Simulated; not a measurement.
# Al4NF: one candidate of a structure search, part 3 of 3

Aim: relax a trial structure of Al4NF and see where it ends.

DFT PBE, scalar-relativistic, plane waves, PAW.

### 6 Full relaxation

The end of the coarse run is made exact in the group found at a tolerance of 0.06 Å and reduced to its primitive cell.

input.yaml

```yaml
crystal:
  lattice:
    - [4.3799318295, 0.0, 0.0]
    - [-2.1899659148, 3.7931322312, 0.0]
    - [0.0, 0.0, 5.7141124489]
  atoms:
    - { symbol: Al, position: [0.3333333333, 0.6666666667, 0.7461890197] }
    - { symbol: Al, position: [0.3333333333, 0.6666666667, 0.2538109803] }
    - { symbol: Al, position: [0.6666666667, 0.3333333333, 0.7461890197] }
    - { symbol: Al, position: [0.6666666667, 0.3333333333, 0.2538109803] }
    - { symbol: "N", position: [0.0, 0.0, 0.5] }
    - { symbol: F, position: [0.0, 0.0, 0.0] }
basis:
  ecutwfc: 420
kpoints:
  mp_grid: { grid: [12, 12, 8] }
hamiltonian:
  xc: pbe
scf:
  occupations: { method: gaussian, width: 0.1 }
output:
  forces: true
  stress: true
  eigenvalues: true
  write_density: true
  write_potential: true
  elf: true
  volumetric_format: npy
relax:
  adjacent_minimum: "off"
  f_tol: 0.01
  max_steps: 80
  cell: { stress_tol: 0.05 }
```

Command:

```sh
dft run input.yaml --threads 1 --pin off --max-ram 2560MiB --backend cpu --events-out ev --progress --plain --runs-dir out
```

The program printed:

```text
Warning: RAYON_NUM_THREADS=1 ignored (pool sized by the plan → 1); use --threads N
Engine: dft, x86_64-unknown-linux-gnu
Pseudopotentials: kind: paw
Pseudopotential: Al, paw, valence charge 3, recommended cutoff 420 eV (normal), Al.paw
Pseudopotential: N, paw, valence charge 5, recommended cutoff 420 eV (normal), N.paw
Pseudopotential: F, paw, valence charge 7, recommended cutoff 420 eV (normal), F.paw
Functional definition: PBE
  parameter kappa = 0.804
  parameter beta = 0.06672455060314922
  exchange = pbe_x(kappa = kappa, mu = beta*pi^2/3)
  correlation = pbe_c(beta = beta)
Crystal: 6 atoms, lattice volume = 94.932 Å³
Basis set: ecut = 420 eV, 1849 PW (Γ), exchange–correlation on 60×60×80 points (8 copies of the dense FFT grid, shifted against one another)
Bands: 18, of which v1, the nominal top of the filled ones, is band 12 counted from 1 (11 counted from 0)
Symmetry: 24 space group operations
Space group: P6/mmm (ITA 191), of the structure as read, at distance tolerance 4.6e-5 Å
k-points: 95 of 1152
Non-local potential: Al, projectors of the file, l = 0: 2, l = 1: 2, l = 2: 1
Non-local potential: N, projectors of the file, l = 0: 2, l = 1: 2, l = 2: 1
Non-local potential: F, projectors of the file, l = 0: 2, l = 1: 2, l = 2: 1
PAW form: soft (Blöchl's): semilocal exchange-correlation on the pseudo side does not see the compensation charge
PAW one-centre angular grid: Al, 110 points (default); XC on 64 Gauss nodes
PAW one-centre angular grid: N, 110 points (default); XC on 64 Gauss nodes
PAW one-centre angular grid: F, 110 points (default); XC on 64 Gauss nodes
Initial density: superposition of atomic densities (neutral atoms: chi_scale 0, normalization atom), corrected by the library's trained network
Initial wavefunctions: pseudopotential atomic-orbital guess
Functional: x = pbe(κ = 0.804, μ = 0.2195149727645171), c = pbe(β = 0.06672455060314922)
SCF iter   1: F=—  HF=-3336.190074 eV  |F-HF|=—  |Δ(HF+E_count)|=         —  Δρ=5.26e-3  dr2=3.83e-2  ethr=1.77e-3  ⟨swp⟩=6.6  Hψ=10104  notcnv=0
preconditioner: auto → Kerker (q_TF=auto, 2.169 Å⁻¹)  [metal: Δε(μ)=0.004 eV  Ē_g=6.546 eV  σ=0.100 eV  W_gap=0.02  n_scr=20 (ndim 8)  ℏωp=17.9 eV  f_vac=0.000  D(μ)=2.66/eV (n_scr^D=22)]
SCF iter   2: F=—  HF=-3336.186825 eV  |F-HF|=—  |Δ(HF+E_count)|=   3.25e-3  Δρ=2.59e-3  dr2=1.21e-2  ethr=1.60e-4  ⟨swp⟩=1.0  Hψ=2470  notcnv=0  defer=1
SCF iter   3: F=—  HF=-3336.185155 eV  |F-HF|=—  |Δ(HF+E_count)|=   1.67e-3  Δρ=6.57e-4  dr2=7.61e-4  ethr=5.03e-5  ⟨swp⟩=1.0  Hψ=1610  notcnv=0  defer=3
SCF iter   4: F=—  HF=-3336.185020 eV  |F-HF|=—  |Δ(HF+E_count)|=   1.35e-4  Δρ=2.06e-4  dr2=5.23e-5  ethr=3.17e-6  ⟨swp⟩=2.3  Hψ=2451  notcnv=0  defer=4
SCF iter   5: F=—  HF=-3336.184932 eV  |F-HF|=—  |Δ(HF+E_count)|=   8.85e-5  Δρ=5.26e-5  dr2=4.68e-6  ethr=2.18e-7  ⟨swp⟩=2.9  Hψ=2542  notcnv=0  defer=4
SCF iter   6: F=-3336.184931 eV  HF=-3336.184931 eV  |F-HF|=2.01e-8  |Δ(HF+E_count)|=   2.54e-7  Δρ=8.64e-6  dr2=9.95e-8  ethr=4.17e-10  ⟨swp⟩=10.4  Hψ=12239  notcnv=0
SCF 1 converged in 6 iterations: F = -3336.184931 eV  dr2 = 9.95e-8
relax step   1: F+E_penalty+E_count = -3336.18493143 eV  Δ(F+E_penalty+E_count) = +0.000e0 eV  max|allowed force component| = 4.369e-2 eV/Å  Δτ_max = 0.0000 Å  P = -0.001 GPa  Ω = 94.932 Å³  (6 SCF iters, dr2 threshold 1.00e-7 eV, accepted)
Crystal: 6 atoms, lattice volume = 94.338 Å³
Basis set: ecut = 420 eV, 1837 PW (Γ), exchange–correlation on 60×60×80 points (8 copies of the dense FFT grid, shifted against one another)
Initial density: handed on by an earlier stage of this run
Initial wavefunctions: those handed on with the density
iter 1 solved again at ethr=3.69e-5 eV; its pass at ethr=3.10e-3 eV (dr2=8.85e-3 eV) is discarded
SCF iter   1: F=—  HF=-3336.194735 eV  |F-HF|=—  |Δ(HF+E_count)|=         —  Δρ=2.22e-3  dr2=8.40e-3  ethr=3.69e-5  ⟨swp⟩=1.0  Hψ=10051  notcnv=0
preconditioner: auto → Kerker (q_TF=auto, 2.172 Å⁻¹)  [metal: Δε(μ)=0.015 eV  Ē_g=6.573 eV  σ=0.100 eV  W_gap=0.08  n_scr=20 (ndim 8)  ℏωp=17.9 eV  f_vac=0.000  D(μ)=2.27/eV (n_scr^D=20)]
SCF iter   2: F=—  HF=-3336.193489 eV  |F-HF|=—  |Δ(HF+E_count)|=   1.25e-3  Δρ=1.20e-3  dr2=2.70e-3  ethr=3.50e-5  ⟨swp⟩=1.0  Hψ=1710  notcnv=0
SCF iter   3: F=—  HF=-3336.192787 eV  |F-HF|=—  |Δ(HF+E_count)|=   7.02e-4  Δρ=2.04e-4  dr2=7.91e-5  ethr=1.13e-5  ⟨swp⟩=1.7  Hψ=2070  notcnv=0
SCF iter   4: F=—  HF=-3336.192662 eV  |F-HF|=—  |Δ(HF+E_count)|=   1.25e-4  Δρ=8.51e-5  dr2=7.57e-6  ethr=3.30e-7  ⟨swp⟩=2.6  Hψ=2619  notcnv=0
SCF iter   5: F=—  HF=-3336.192660 eV  |F-HF|=—  |Δ(HF+E_count)|=   1.55e-6  Δρ=2.55e-5  dr2=1.14e-6  ethr=3.15e-8  ⟨swp⟩=2.1  Hψ=2550  notcnv=0
SCF iter   6: F=-3336.192660 eV  HF=-3336.192660 eV  |F-HF|=2.80e-9  |Δ(HF+E_count)|=   1.48e-7  Δρ=3.06e-6  dr2=1.17e-8  ethr=2.50e-9  ⟨swp⟩=8.9  Hψ=11152  notcnv=0
SCF 2 converged in 6 iterations: F = -3336.192660 eV  dr2 = 1.17e-8
relax step   2: F+E_penalty+E_count = -3336.19266025 eV  Δ(F+E_penalty+E_count) = -7.729e-3 eV  max|allowed force component| = 3.744e-2 eV/Å  Δτ_max = 0.0066 Å  P = +0.079 GPa  Ω = 94.338 Å³  energy of the carried Pulay correction = +9.480e-4 eV  (6 SCF iters, dr2 threshold 6.00e-7 eV, accepted)
Crystal: 6 atoms, lattice volume = 94.089 Å³
iter 1 solved again at ethr=4.41e-5 eV; its pass at ethr=3.10e-3 eV (dr2=1.06e-2 eV) is discarded
SCF iter   1: F=—  HF=-3336.195047 eV  |F-HF|=—  |Δ(HF+E_count)|=         —  Δρ=2.17e-3  dr2=1.05e-2  ethr=4.41e-5  ⟨swp⟩=1.0  Hψ=8841  notcnv=0
preconditioner: auto → Kerker (q_TF=auto, 2.173 Å⁻¹)  [metal: Δε(μ)=0.014 eV  Ē_g=6.583 eV  σ=0.100 eV  W_gap=0.08  n_scr=20 (ndim 8)  ℏωp=18.0 eV  f_vac=0.000  D(μ)=2.06/eV (n_scr^D=8)]
SCF iter   2: F=—  HF=-3336.194128 eV  |F-HF|=—  |Δ(HF+E_count)|=   9.19e-4  Δρ=1.08e-3  dr2=3.02e-3  ethr=4.37e-5  ⟨swp⟩=1.0  Hψ=1710  notcnv=0
SCF iter   3: F=—  HF=-3336.193687 eV  |F-HF|=—  |Δ(HF+E_count)|=   4.41e-4  Δρ=1.35e-4  dr2=2.76e-5  ethr=1.26e-5  ⟨swp⟩=1.0  Hψ=1714  notcnv=0
SCF iter   4: F=—  HF=-3336.193595 eV  |F-HF|=—  |Δ(HF+E_count)|=   9.20e-5  Δρ=5.16e-5  dr2=1.77e-6  ethr=1.15e-7  ⟨swp⟩=2.2  Hψ=2600  notcnv=0
SCF iter   5: F=—  HF=-3336.193595 eV  |F-HF|=—  |Δ(HF+E_count)|=   1.22e-7  Δρ=1.69e-5  dr2=2.39e-7  ethr=7.36e-9  ⟨swp⟩=2.0  Hψ=2654  notcnv=0
SCF iter   6: F=-3336.193595 eV  HF=-3336.193595 eV  |F-HF|=2.51e-9  |Δ(HF+E_count)|=   2.29e-8  Δρ=2.99e-6  dr2=9.41e-9  ethr=5.51e-10  ⟨swp⟩=7.8  Hψ=9902  notcnv=0
SCF 3 converged in 6 iterations: F = -3336.193595 eV  dr2 = 9.41e-9
relax step   3: F+E_penalty+E_count = -3336.19359461 eV  Δ(F+E_penalty+E_count) = -9.344e-4 eV  max|allowed force component| = 2.680e-2 eV/Å  Δτ_max = 0.0094 Å  P = +0.056 GPa  Ω = 94.089 Å³  energy of the carried Pulay correction = +1.348e-3 eV  (6 SCF iters, dr2 threshold 1.32e-7 eV, accepted)
[... 11 lines left out ...]
relax step   4: F+E_penalty+E_count = -3336.19364366 eV  Δ(F+E_penalty+E_count) = -4.905e-5 eV  max|allowed force component| = 8.418e-4 eV/Å  Δτ_max = 0.0039 Å  P = -0.010 GPa  Ω = 94.282 Å³  energy of the carried Pulay correction = +1.038e-3 eV  (6 SCF iters, dr2 threshold 1.11e-7 eV, accepted)
[... 11 lines left out ...]
relax step   5: F+E_penalty+E_count = -3336.19281172 eV  Δ(F+E_penalty+E_count) = +8.319e-4 eV  max|allowed force component| = 8.457e-4 eV/Å  Δτ_max = 0.0000 Å  P = -0.028 GPa  Ω = 94.282 Å³  stress off target by 7.66e-2 GPa  SCF on the basis re-selected at this cell (its energy is not comparable with the rows above)  (6 SCF iters)
[... 12 lines left out ...]
relax step   6: F+E_penalty+E_count = -3336.19293344 eV  Δ(F+E_penalty+E_count) = -1.217e-4 eV  max|allowed force component| = 2.910e-4 eV/Å  Δτ_max = 0.0003 Å  P = -0.001 GPa  Ω = 94.220 Å³  energy of the carried Pulay correction = +1.029e-4 eV  (6 SCF iters, dr2 threshold 1.47e-8 eV, accepted)
iter 1 solved again at ethr=6.83e-8 eV; its pass at ethr=3.10e-3 eV (dr2=1.64e-5 eV) is discarded
SCF iter   1: F=—  HF=-3336.192943 eV  |F-HF|=—  |Δ(HF+E_count)|=         —  Δρ=5.88e-6  dr2=1.67e-8  ethr=6.83e-8  ⟨swp⟩=3.1  Hψ=14924  notcnv=0
preconditioner: auto → Kerker (q_TF=auto, 2.172 Å⁻¹)  [metal: Δε(μ)=0.012 eV  Ē_g=6.586 eV  σ=0.100 eV  W_gap=0.07  n_scr=20 (ndim 8)  ℏωp=17.9 eV  f_vac=0.000  D(μ)=2.21/eV (n_scr^D=20)]
SCF iter   2: F=—  HF=-3336.192845 eV  |F-HF|=—  |Δ(HF+E_count)|=   9.82e-5  Δρ=2.53e-6  dr2=2.05e-9  ethr=6.97e-11  ⟨swp⟩=3.2  Hψ=3494  notcnv=0
SCF iter   3: F=—  HF=-3336.192845 eV  |F-HF|=—  |Δ(HF+E_count)|=   2.35e-9  Δρ=1.47e-6  dr2=7.96e-10  ethr=8.56e-12  ⟨swp⟩=1.0  Hψ=1710  notcnv=0
iter 4 did not close the SCF: its close was put off for the readings that it lacked (scf_convergence_deferred on its scf_iter line)
SCF iter   4: F=-3336.192845 eV  HF=-3336.192845 eV  |F-HF|=8.19e-12  |Δ(HF+E_count)|=   1.27e-9  Δρ=8.49e-8  dr2=1.55e-11  ethr=3.31e-12  ⟨swp⟩=2.0  Hψ=2690  notcnv=0
iter 5 did not close the SCF: its close was put off for the readings that it lacked (scf_convergence_deferred on its scf_iter line)
SCF iter   5: F=-3336.192845 eV  HF=-3336.192845 eV  |F-HF|=2.73e-12  |Δ(HF+E_count)|=  1.82e-12  Δρ=4.44e-8  dr2=2.16e-12  ethr=1.00e-12  ⟨swp⟩=1.0  Hψ=1710  notcnv=0
iter 6 did not close the SCF: its close was put off for the readings that it lacked (scf_convergence_deferred on its scf_iter line)
SCF iter   6: F=-3336.192845 eV  HF=-3336.192845 eV  |F-HF|=1.36e-12  |Δ(HF+E_count)|=    0.00e0  Δρ=1.75e-8  dr2=4.32e-13  ethr=1.00e-12  ⟨swp⟩=1.0  Hψ=1710  notcnv=0
iter 7 did not close the SCF: its close was put off for the readings that it lacked (scf_convergence_deferred on its scf_iter line)
SCF iter   7: F=-3336.192845 eV  HF=-3336.192845 eV  |F-HF|=1.82e-12  |Δ(HF+E_count)|=    0.00e0  Δρ=2.08e-9  dr2=2.58e-15  ethr=1.00e-12  ⟨swp⟩=1.0  Hψ=1710  notcnv=0
SCF iter   8: F=-3336.192845 eV  HF=-3336.192845 eV  |F-HF|=1.36e-12  |Δ(HF+E_count)|=    0.00e0  Δρ=6.47e-10  dr2=6.92e-16  ethr=1.00e-12  ⟨swp⟩=2.3  Hψ=4821  notcnv=0
SCF 7 converged in 8 iterations: F = -3336.192845 eV  dr2 = 6.92e-16
relax step   7: F+E_penalty+E_count = -3336.19284493 eV  Δ(F+E_penalty+E_count) = +8.851e-5 eV  max|allowed force component| = 2.878e-4 eV/Å  Δτ_max = 0.0000 Å  P = -0.002 GPa  Ω = 94.220 Å³  stress off target by 6.18e-3 GPa  SCF on the basis re-selected at this cell (its energy is not comparable with the rows above)  (8 SCF iters)
basis re-selected at this cell: Δ(F+E_penalty+E_count) = +8.851e-5 eV, ΔP = -0.001 GPa vs the last step (what re-selecting the basis moved, of the pressure what is left beyond the Pulay correction that the steps carried, after the strain that the cell walked since its last selection, with what the two solves' SCF thresholds leave and, on support functions, any second-order correction that the steps lacked; it is no measure of the basis error at this ecutwfc). This SCF's stress stands 6.18e-3 GPa from its target on what of the cell is left free (relax.cell.stress_tol is 5.00e-2 GPa) and its largest allowed force component is 2.88e-4 eV/Å (relax.f_tol is 1.00e-2 eV/Å): within both
SCF converged after 8 iterations
Free energy (F): -3336.192845 eV
Harris-Foulkes:  -3336.192845 eV  (|F-HF|=1.36e-12)
Internal energy: -3336.181781 eV  (E = F + TS)
E sigma→0 (E₀):  -3336.187313 eV
Entropy (-TS):   -0.011064 eV (-1.844 meV/atom)
Fermi energy:    5.680986 eV
--- Per-component energies (eV) ---
  E_band       = -0.781947
  E_kinetic    = 407.176341
  E_local      = -946.681730  (includes V_loc(G=0)·N_el)
  E_nonlocal   = 165.439156
  E_hartree    = 377.487474
  E_xc         = -291.695269
  E_vxc        = -284.716510  (∫ρ·V_xc dr)
  E_paw        = -2194.604241  (= ΣΔE_a)
  E_vpaw       = -96.976246  (= ΣTr[D̂ρ^β])
  E_aug_tail   = 0.002094  (compensation charges beyond the density's cutoff)
  E_ewald      = -853.305605
  E_smearing   = -0.011064  (= −TS)
  E_closure    = 0.000000  (closes the sum)
  Σ components = -3336.192845   (vs F -3336.192845, Δ=0.00e0)
--- Forces (eV/Å), atoms counted from 1 ---
  atom   1  Al    -0.00000000     0.00000000    -0.00028782
  atom   2  Al    -0.00000000     0.00000000     0.00028782
  atom   3  Al     0.00000000     0.00000000    -0.00028782
  atom   4  Al     0.00000000     0.00000000     0.00028782
  atom   5  N      0.00000000     0.00000000     0.00000000
  atom   6  F     -0.00000000    -0.00000000     0.00000000
  max |Σ_I F_I| component: 4.16e-17 eV/Å
--- Stress (GPa, compression-positive) ---
       -0.000178      -0.000000      -0.000000
       -0.000000      -0.000178      -0.000000
       -0.000000      -0.000000      -0.006183
  P = ⅓ Tr σ = -0.0022 GPa (-0.022 kbar)
--- Band table (eV; the first three rows and the last of 95) ---
  k-point 0: bands = ["-16.0971", "-7.2846", "-1.7671", "-0.4119", "1.8242", "1.8242", "2.9812", "3.5136", "3.8451", "3.8451", "4.9410", "4.9410", "5.8298", "6.0488", "7.8903", "7.8903", "8.9164", "11.1169"]
  k-point 1: bands = ["-16.0967", "-7.2878", "-1.7503", "-0.4379", "1.8375", "1.8375", "2.7225", "3.8187", "3.8187", "3.8907", "5.0033", "5.0033", "5.8976", "6.0700", "7.6267", "7.6267", "8.6593", "11.1105"]
  k-point 2: bands = ["-16.0960", "-7.2955", "-1.7003", "-0.5232", "1.8709", "1.8709", "2.5085", "3.7538", "3.7538", "4.3175", "5.1885", "5.1885", "6.0983", "6.2952", "7.0703", "7.0703", "8.1005", "10.8683"]
  k-point 94: bands = ["-16.0718", "-6.8874", "-0.4320", "-0.4320", "-0.3338", "-0.3338", "2.1305", "3.0697", "3.5721", "3.5721", "5.6891", "5.8466", "5.8466", "6.5713", "8.7835", "8.7835", "8.9366", "8.9366"]
--- Relaxed structure (5 steps of the walk, 5 accepted, 2 SCFs on fresh bases) ---
  F+E_penalty+E_count = -3336.19284493 eV   max|allowed force component| = 2.878e-4 eV/Å   (the final SCF, on the basis selected at the relaxed cell)
  cell:  # Å, volume = 94.2203 Å³
    - [4.399890644301217, 2.8999030674042797e-11, 1.1094840118813598e-33]
    - [-2.199945322175722, 3.8104170718238355, -2.8784163389696424e-34]
    - [1.608273738526157e-33, 3.2165474770523145e-34, 5.619921556390574]
  atoms:
    - { symbol: Al, position: [0.33333333333333326, 0.6666666666666666, 0.746048672280633] }
    - { symbol: Al, position: [0.33333333333333326, 0.6666666666666666, 0.25395132771936707] }
    - { symbol: Al, position: [0.6666666666666666, 0.33333333333333337, 0.746048672280633] }
    - { symbol: Al, position: [0.6666666666666666, 0.33333333333333337, 0.25395132771936707] }
    - { symbol: N, position: [5.509378439723631e-35, 6.346765064053281e-35, 0.5000000000000001] }
    - { symbol: F, position: [-5.430926393143956e-35, -3.808061221935462e-35, -1.264940889398866e-19] }
```

Wall time 2.8 min (1 thread of Intel Xeon at 2.50GHz (Skylake/Cascade Lake), shared host); peak memory 0.47 GiB.

The steps of the relaxation:

```
step  E - E(step 1) (eV/cell)  largest force component (eV/Å)  pressure (GPa)  volume (Å³)
   1                   0.0000                          0.0437            0.00        94.93
   2                  -0.0077                          0.0374            0.08        94.34
   3                  -0.0087                          0.0268            0.06        94.09
   4                  -0.0087                          0.0008           -0.01        94.28
   5                  -0.0079                          0.0008           -0.03        94.28
   6                  -0.0080                          0.0003            0.00        94.22
   7                  -0.0079                          0.0003            0.00        94.22
```

Step 1 is the start. Steps 5, 7 each repeat the geometry before them on a plane-wave basis chosen anew, so the energy can jump there without any move.

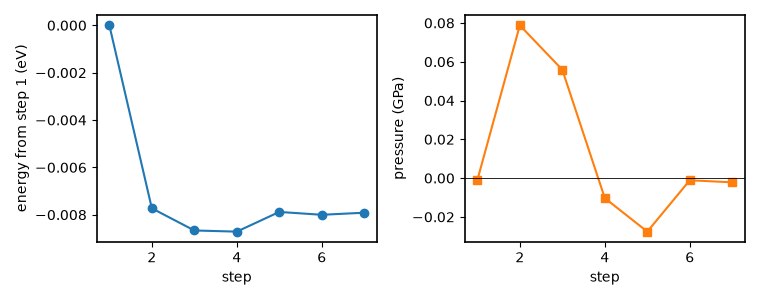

Energy and pressure along the relaxation.

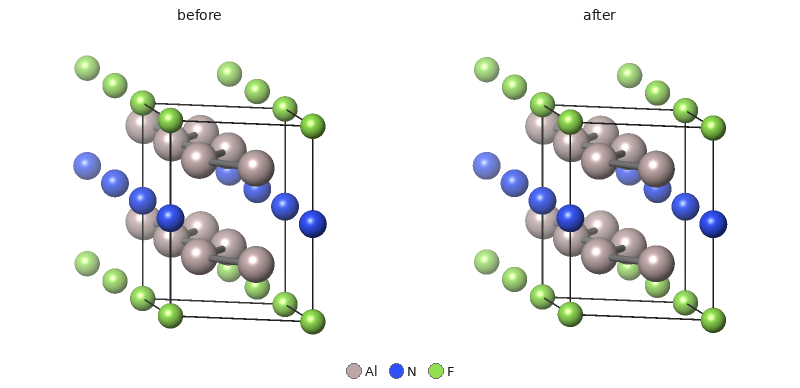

The structure before (left) and after (right) the relaxation, drawn at the same scale.

|  | before | after | change |
| --- | --- | --- | --- |
| a (Å) | 4.380 | 4.400 | +0.5 % |
| b (Å) | 4.380 | 4.400 | +0.5 % |
| c (Å) | 5.714 | 5.620 | -1.6 % |
| volume (Å³/atom) | 15.82 | 15.70 | -0.7 % |
| shortest distance (Å) | 2.529 | 2.540 | +0.5 % |
| space group (0.01 Å) | P6/mmm | P6/mmm | same |

Forces and stress were held to the start's 24 operations: a distortion of lower symmetry was not tested.

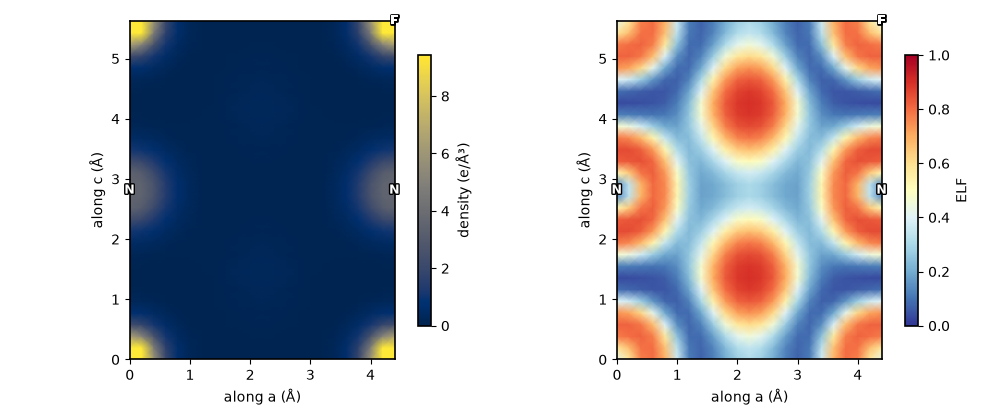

Density (left) and ELF (right) in a lattice plane of the grid's cell (edges 4.40 and 5.62 Å, at 0.000 of the third edge), which holds N and F. Only atoms in the plane are labelled; the density scale stops at 9.43 e/Å³. Both are smooth fields of the valence electrons: close to the nuclei they are not physical.

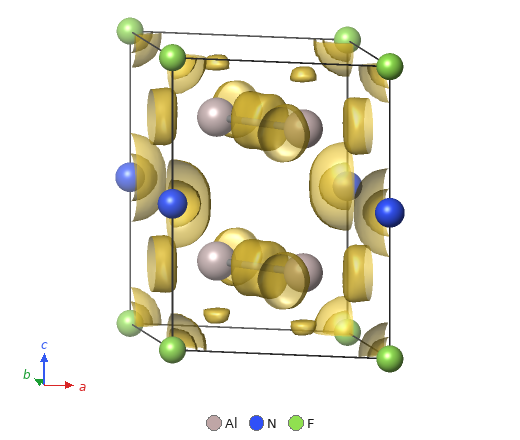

Surface of ELF = 0.79, drawn in one cell.

Maxima of ELF outside the ion cores: 0.90 on the Al–Al line, 1.3 Å from Al; 0.85 in the shell around N, 0.7 Å from N; 0.82 in the shell around F, 0.6 Å from F.

### 7 A run with other settings

input.yaml

```yaml
crystal:
  lattice:
    - [4.3998906443, 0.0, 0.0]
    - [-2.1999453222, 3.8104170718, 0.0]
    - [0.0, 0.0, 5.6199215564]
  atoms:
    - { symbol: Al, position: [0.3333333333, 0.6666666667, 0.7460486723] }
    - { symbol: Al, position: [0.3333333333, 0.6666666667, 0.2539513277] }
    - { symbol: Al, position: [0.6666666667, 0.3333333333, 0.7460486723] }
    - { symbol: Al, position: [0.6666666667, 0.3333333333, 0.2539513277] }
    - { symbol: "N", position: [0.0, 0.0, 0.5] }
    - { symbol: F, position: [0.0, 0.0, 0.0] }
basis:
  ecutwfc: 420
kpoints:
  mp_grid: { grid: [12, 12, 8] }
hamiltonian:
  xc: pbe
scf:
  occupations: { method: fixed }
  max_iter: 50
output:
  forces: true
  eigenvalues: true
  stress: true
```

Command:

```sh
dft run input.yaml --threads 1 --pin off --max-ram 2560MiB --backend cpu --events-out ev --progress --plain --runs-dir out
```

The program printed, shortened:

```text
Warning: RAYON_NUM_THREADS=1 ignored (pool sized by the plan → 1); use --threads N
[...]
[... 5 set-up lines as earlier in the session ...]
[...]
Crystal: 6 atoms, lattice volume = 94.220 Å³
Basis set: ecut = 420 eV, 1837 PW (Γ), exchange–correlation on 60×60×80 points (8 copies of the dense FFT grid, shifted against one another)
[...]
WARN: a fill by count may have filled part of one level: at k-index 92 the highest filled band, 5.344122 eV, and the lowest empty band, 5.344122 eV, stand 6.217e-15 eV apart, within the solve's uncertainty, 3.162e-4 eV. If they are one level, whatever splits it, however little, can move [...]
  atom   3  Al     0.00000000    -0.00000000    -0.05547108
  atom   4  Al     0.00000000    -0.00000000     0.05547108
  atom   5  N      0.00000000     0.00000000     0.00000000
  atom   6  F      0.00000000     0.00000000     0.00000000
[...]
--- Stress (GPa, compression-positive) ---
       -0.083042       0.000000       0.000000
        0.000000      -0.083042       0.000000
        0.000000       0.000000       0.931438
  P = ⅓ Tr σ = 0.2551 GPa (2.551 kbar)
--- Band table (eV; the first three rows and the last of 95) ---
  k-point 0: bands = ["-16.1936", "-7.1878", "-1.7539", "-0.4236", "1.7493", "1.7493", "2.9865", "3.4442", "3.9370", "3.9370", "4.9430", "4.9430", "5.8293", "6.1100", "7.8899", "7.8899", "8.9129", "11.1185"]
[...]
```

Run time: 22 s. Hardware: 1 thread of Intel Xeon at 2.50GHz (Skylake/Cascade Lake), shared host; peak memory 0.43 GiB.

### 8 A look at that input

This run ends as converged, with warnings (band overlap at count, metallic iterate, unresolved pair at count). Its log warns: «a fill by count may have filled part of one level: at k-index 92 the highest filled band, 5.344122 eV, and the lowest empty band, 5.344122 eV, stand 6.217e-15 eV apart ...»

Look at the input: scf.occupations.method is fixed; scf.occupations.width is missing. The risk: fixed occupations where they can't hold. The run converged, but that does not make its result sound.

To undo it: set scf.occupations.method to gaussian and scf.occupations.width to 0.1.

```tsv
run	ending	energy change	pressure (GPa)	gap (eV)	force (eV/Å)	cycles	time
step 6	converged	0	0.0	0.00	0.00	-	2.8 min
altered	converged	+20.3 meV/atom (σ→0)	0.3	0.00	0.06	9	22 s
```

Changing the smearing moves the energy by +20.3 meV/atom (σ→0 values), and the largest force goes from 0.00 to 0.06 eV/Å.

### 9 Outcome

This closing draws on all 3 parts. Changes of volume or cell count from the first structure of part 1.

| quantity | value |
| --- | --- |
| symmetry at the end (tolerance 0.05 Å) | space group P6/mmm (No. 191) |
| conventional cell | a = 4.400 Å, b = 4.400 Å, c = 5.620 Å, α = 90.00°, β = 90.00°, γ = 120.00° |
| volume | 15.70 Å³/atom |
| energy over the elements (uncorrected; H, N, O, F and Cl as molecules) | +0.57 eV/atom |
| gap on the mesh | none (metal) |

**Reading.** The space group P6/mmm (No. 191) is kept, and the volume per atom grows by 32.3 % from the first guess. The formation energy is positive, so the separate elements lie lower. No finished test with a distortion of lower symmetry is shown, so the end may be a saddle point. A spin-polarised run here lost its starting moments, which speaks against magnetism, though one start doesn't rule it out. Other magnetic orders were not searched.
